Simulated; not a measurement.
# C2H7AlBFO: single points with varied inputs

Aim: run C2H7AlBFO under a spread of inputs, and see what each costs and gives.

Program: an electronic-structure code, Gaussian basis. Level of theory: the settings change from run to run. These are calculated values, not measurements.

## Step 1: The geometry

The structure was relaxed beforehand with PBE0-D4 in a triple-zeta def2 set.

13 atoms, charge 0, spin multiplicity 1.

Atoms are counted from 1 here; the program's logs count them from 0.

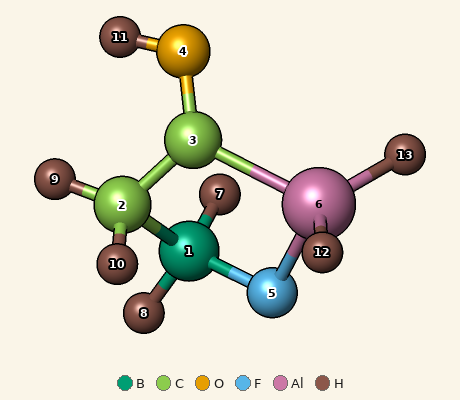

The geometry (boron teal, carbon green, oxygen amber, fluorine blue, aluminium pink, hydrogen brown); atoms are numbered from 1 in the order of the file.

## Step 2: revPBE/pcseg-2

This run has the search for lower states set to off.

The input, in.yaml:

```yaml
crystal:
  periodic: [false, false, false]
  atoms:
    - {symbol: B, position_ang: [0.286743, -0.922781, -0.977492]}
    - {symbol: C, position_ang: [0.705695, -0.694573, 0.688552]}
    - {symbol: C, position_ang: [-0.353714, 0.215159, 0.852216]}
    - {symbol: O, position_ang: [-1.416178, -0.097194, 1.543010]}
    - {symbol: F, position_ang: [0.556869, 0.469403, -1.566358]}
    - {symbol: Al, position_ang: [-0.258120, 1.758329, -0.502658]}
    - {symbol: H, position_ang: [-0.873763, -1.173824, -1.172651]}
    - {symbol: H, position_ang: [1.079216, -1.706273, -1.422303]}
    - {symbol: H, position_ang: [0.690533, -1.633077, 1.250404]}
    - {symbol: H, position_ang: [1.695887, -0.253400, 0.601625]}
    - {symbol: H, position_ang: [-1.304040, -0.942309, 2.010303]}
    - {symbol: H, position_ang: [0.861790, 2.818431, -0.134210]}
    - {symbol: H, position_ang: [-1.650719, 2.127307, -1.155738]}
basis:
  gaussian: {orbitals: pcseg-2}
hamiltonian: {xc: {name: revPBE}}
scf: {lower_state_search: off}
```

Launch:

```
> dft run in.yaml --threads 4 --pin off --events-out ev --progress --plain --max-ram 10444MiB
```

Output:

```text
Functional definition: revPBE
  name "revPBE"
  cite "Zhang & Yang, Phys. Rev. Lett. 80, 890 (1998) doi:10.1103/PhysRevLett.80.890"
  cite "Perdew, Burke & Ernzerhof, Phys. Rev. Lett. 77, 3865 (1996) doi:10.1103/PhysRevLett.77.3865"
  parameter kappa = 1.245
  parameter beta = 0.06672455060314922
  exchange = pbe_x(kappa = kappa, mu = beta*pi^2/3)
  correlation = pbe_c(beta = beta)
these checks for a lower state are left out or cut short: stability, starts, cluster_reference, orbital_swaps, neighbouring_geometries, increment
1431 factors; their error is unknown
mean field evaluation 1: about -14214.6014 eV, gradient 6.8e1 eV
mean field evaluation 2: about -14200.4746 eV, gradient 9.8e1 eV
mean field evaluation 4: about -14224.9320 eV, gradient 1.3e1 eV
mean field evaluation 8: about -14225.2605 eV, gradient 2.6e-1 eV
mean field evaluation 16: about -14225.1842 eV, gradient 3.1e-4 eV
mean field -14225.18419238 eV, -522.7658768939 hartree, gradient 5.8e-6 eV, S^2 0.000000; 0 other end points of the search recorded, 0 dependent functions left out
reference -14225.18427104 eV, -522.7658797844 hartree; 27, 27 occupied and 255, 255 virtual orbitals, 1431 factors
Total energy: -14225.18427104 eV, -522.7658797844 hartree
Checks for a lower state left out: stability, starts, cluster_reference, orbital_swaps, neighbouring_geometries, increment
```

It took 1.6 s on 4 threads, shared host; peak memory 0.4 GiB.

## Step 3: r2SCAN/def2-TZVPD

This run has D3(BJ) dispersion.

Changes to in.yaml since step 2:

```diff
@@ -17,4 +17,4 @@
 basis:
-  gaussian: {orbitals: pcseg-2}
-hamiltonian: {xc: {name: revPBE}}
-scf: {lower_state_search: off}
+  gaussian: {orbitals: def2-TZVPD}
+hamiltonian: {xc: {name: r2SCAN}, dispersion: d3bj}
+output: {forces: true}
```

The command is unchanged.

Output (excerpt; [...] marks lines left out):

```text
Warning: the engine holds no damping parameters fitted to this dispersion correction and functional, so the run takes those fitted to r2scan beside the three-body term, which d3bj leaves out (hamiltonian.dispersion, under Limitations)
Functional definition: r2SCAN
  name "r2SCAN"
  cite "Furness, Kaplan, Ning, Perdew & Sun, J. Phys. Chem. Lett. 11, 8208 (2020) doi:10.1021/acs.jpclett.0c02405"
  cite "Furness, Kaplan, Ning, Perdew & Sun, J. Phys. Chem. Lett. 11, 9248 (2020) doi:10.1021/acs.jpclett.0c03077"
  parent r2scan
[...]
1515 factors; their error is unknown
[...]
mean field -14224.52206580 eV, -522.7415441909 hartree, gradient 2.7e-5 eV, S^2 0.000000; 0 other end points of the search recorded, 0 dependent functions left out
[...]
reference -14224.52208830 eV, -522.7415450178 hartree; 27, 27 occupied and 270, 270 virtual orbitals, 1515 factors
Total energy: -14224.60311418 eV, -522.7445226640 hartree
[...]
Atom 2 at    -0.353714     0.215159     0.852216 Å, force     0.251862     0.241315    -0.183921 eV/Å
Atom 3 at    -1.416178    -0.097194     1.543010 Å, force    -0.388973     0.071277     0.131635 eV/Å
Atom 4 at     0.556869     0.469403    -1.566358 Å, force     0.032080     0.140413    -0.060327 eV/Å
Atom 5 at    -0.258120     1.758329    -0.502658 Å, force     0.000541    -0.031780     0.018442 eV/Å
Atom 6 at    -0.873763    -1.173824    -1.172651 Å, force     0.023099     0.008052     0.004003 eV/Å
Atom 7 at     1.079216    -1.706273    -1.422303 Å, force     0.003895     0.004142     0.005738 eV/Å
Atom 8 at     0.690533    -1.633077     1.250404 Å, force    -0.002295    -0.031056     0.023994 eV/Å
Atom 9 at     1.695887    -0.253400     0.601625 Å, force     0.019551     0.002253     0.009283 eV/Å
Atom 10 at    -1.304040    -0.942309     2.010303 Å, force     0.023275    -0.192574     0.111126 eV/Å
Atom 11 at     0.861790     2.818431    -0.134210 Å, force    -0.002691    -0.002650    -0.009388 eV/Å
Atom 12 at    -1.650719     2.127307    -1.155738 Å, force     0.007084    -0.001006    -0.003500 eV/Å
Dipole moment:     0.065958    -0.475145     0.699425 e Å
```

Wall time 5.5 s (4 threads, shared host); peak memory 0.51 GiB.

Largest force 0.417 eV/Å, dipole 4.07 D.

## Step 4: SPW92/6-31G*

Set apart from the defaults: density fitting with cc-pVTZ-jkfit, a grid of angular degree 11, high accuracy.

Changes to in.yaml since step 3:

```diff
@@ -17,4 +17,5 @@
 basis:
-  gaussian: {orbitals: def2-TZVPD}
-hamiltonian: {xc: {name: r2SCAN}, dispersion: d3bj}
+  gaussian: {orbitals: "6-31G*", fitting: {mean_field: cc-pVTZ-jkfit}, final_grid: {core_spheres: 5, valence_spheres: 4, degree: 11}}
+hamiltonian: {xc: {name: SPW92}}
+accuracy: high
 output: {forces: true}
```

Same command.

Output (excerpt; [...] marks lines left out):

```text
Functional definition: SPW92
  name "SPW92"
  cite "Dirac, Proc. Camb. Phil. Soc. 26, 376 (1930) doi:10.1017/S0305004100016108"
  cite "Slater, Phys. Rev. 81, 385 (1951) doi:10.1103/PhysRev.81.385"
  cite "Perdew & Wang, Phys. Rev. B 45, 13244 (1992) doi:10.1103/PhysRevB.45.13244"
[...]
726 factors; integrals over basis functions are off by at most 1.4e-1 eV
[...]
mean field -14136.11383804 eV, -519.4926017457 hartree, gradient 5.7e-8 eV, S^2 0.000000; 0 other end points of the search recorded, 0 dependent functions left out
[...]
reference -14136.11384113 eV, -519.4926018595 hartree; 27, 27 occupied and 81, 81 virtual orbitals, 726 factors
Total energy: -14136.11384113 eV, -519.4926018595 hartree
Atom 0 at     0.286743    -0.922781    -0.977492 Å, force    -0.091898     0.662893     0.334515 eV/Å
[...]
Atom 3 at    -1.416178    -0.097194     1.543010 Å, force    -0.244975     0.878682    -0.464749 eV/Å
Atom 4 at     0.556869     0.469403    -1.566358 Å, force    -0.060611    -0.164672     0.067913 eV/Å
Atom 5 at    -0.258120     1.758329    -0.502658 Å, force     0.073626    -0.443074     0.121024 eV/Å
Atom 6 at    -0.873763    -1.173824    -1.172651 Å, force    -0.188910    -0.071577    -0.043800 eV/Å
Atom 7 at     1.079216    -1.706273    -1.422303 Å, force     0.249945    -0.144966     0.007959 eV/Å
Atom 8 at     0.690533    -1.633077     1.250404 Å, force    -0.025216    -0.410115     0.192686 eV/Å
Atom 9 at     1.695887    -0.253400     0.601625 Å, force     0.482476     0.158194    -0.016932 eV/Å
Atom 10 at    -1.304040    -0.942309     2.010303 Å, force     0.148563    -0.915952     0.550368 eV/Å
Atom 11 at     0.861790     2.818431    -0.134210 Å, force     0.187860     0.172076     0.039000 eV/Å
Atom 12 at    -1.650719     2.127307    -1.155738 Å, force    -0.201980     0.049165    -0.114032 eV/Å
Dipole moment:     0.066474    -0.498764     0.726205 e Å
```

Run time: 0.35 s. Hardware: 4 threads, shared host.

Largest force 1.079 eV/Å, dipole 4.24 D.

## Step 5: wB97/x2c-TZVPPall

This run has atoms shaken by 0.08 Å, density fitting with cc-pVTZ-jkfit.

The input, in.yaml:

```yaml
crystal:
  periodic: [false, false, false]
  atoms:
    - {symbol: B, position_ang: [0.247884, -0.927665, -0.947832]}
    - {symbol: C, position_ang: [0.766279, -0.779286, 0.701801]}
    - {symbol: C, position_ang: [-0.361879, 0.281364, 0.919026]}
    - {symbol: O, position_ang: [-1.458510, -0.028770, 1.480505]}
    - {symbol: F, position_ang: [0.672376, 0.557886, -1.477138]}
    - {symbol: Al, position_ang: [-0.161920, 1.701837, -0.422575]}
    - {symbol: H, position_ang: [-0.904187, -1.140680, -1.186818]}
    - {symbol: H, position_ang: [1.033467, -1.827809, -1.365928]}
    - {symbol: H, position_ang: [0.670438, -1.678409, 1.229670]}
    - {symbol: H, position_ang: [1.920453, -0.252992, 0.576392]}
    - {symbol: H, position_ang: [-1.275548, -0.997808, 1.933474]}
    - {symbol: H, position_ang: [0.930788, 2.749108, -0.143286]}
    - {symbol: H, position_ang: [-1.483790, 2.121342, -1.049828]}
basis:
  gaussian: {orbitals: x2c-TZVPPall, fitting: {mean_field: cc-pVTZ-jkfit}}
hamiltonian: {xc: {name: wB97}}
output: {forces: true}
```

Same command.

Output (excerpt; [...] marks lines left out):

```text
Functional definition: wB97
  name "wB97"
  cite "Chai & Head-Gordon, J. Chem. Phys. 128, 084106 (2008) doi:10.1063/1.2834918"
  cite "Becke, J. Chem. Phys. 107, 8554 (1997) doi:10.1063/1.475007"
[...]
  # The coefficients of nought are those of the uniform gas.
[...]
      + integral(e_c_pw_opposite_spin*poly(b97_u_opposite, 1, cos1, cos2, cos3, cos4))
726 factors; integrals over basis functions are off by at most 8.3e-1 eV
726 factors; integrals over basis functions are off by at most 7.6e-6 eV
[...]
mean field -14243.06713983 eV, -523.4230630912 hartree, gradient 1.5e-5 eV, S^2 0.000000; 0 other end points of the search recorded, 0 dependent functions left out
[...]
reference -14243.06712627 eV, -523.4230625929 hartree; 27, 27 occupied and 268, 268 virtual orbitals, 726 factors
Total energy: -14243.06712627 eV, -523.4230625929 hartree
Relativity: scalar
[...]
Atom 3 at    -1.458510    -0.028770     1.480505 Å, force     0.157960    -4.284598     2.630508 eV/Å
Atom 4 at     0.672376     0.557886    -1.477138 Å, force    -0.018482    -1.536325    -0.579361 eV/Å
Atom 5 at    -0.161920     1.701837    -0.422575 Å, force     0.184891     1.560168    -0.267270 eV/Å
Atom 6 at    -0.904187    -1.140680    -1.186818 Å, force    -0.159232     0.395750     0.012642 eV/Å
Atom 7 at     1.033467    -1.827809    -1.365928 Å, force    -0.770289     1.133042    -0.052823 eV/Å
Atom 8 at     0.670438    -1.678409     1.229670 Å, force     0.119710    -1.456209     0.991773 eV/Å
Atom 9 at     1.920453    -0.252992     0.576392 Å, force    -3.646193    -1.795759     0.685169 eV/Å
Atom 10 at    -1.275548    -0.997808     1.933474 Å, force    -1.262543     3.227669    -1.269672 eV/Å
Atom 11 at     0.930788     2.749108    -0.143286 Å, force     0.417955     0.456284     0.345327 eV/Å
Atom 12 at    -1.483790     2.121342    -1.049828 Å, force    -0.836777     0.145715    -0.304602 eV/Å
Dipole moment:    -0.062774    -0.638858     0.841364 e Å
```

Run time: 6 s. Hardware: 4 threads, shared host; peak memory 0.95 GiB.

Largest force 5.893 eV/Å, dipole 5.08 D.

[end of part 1 of 2]
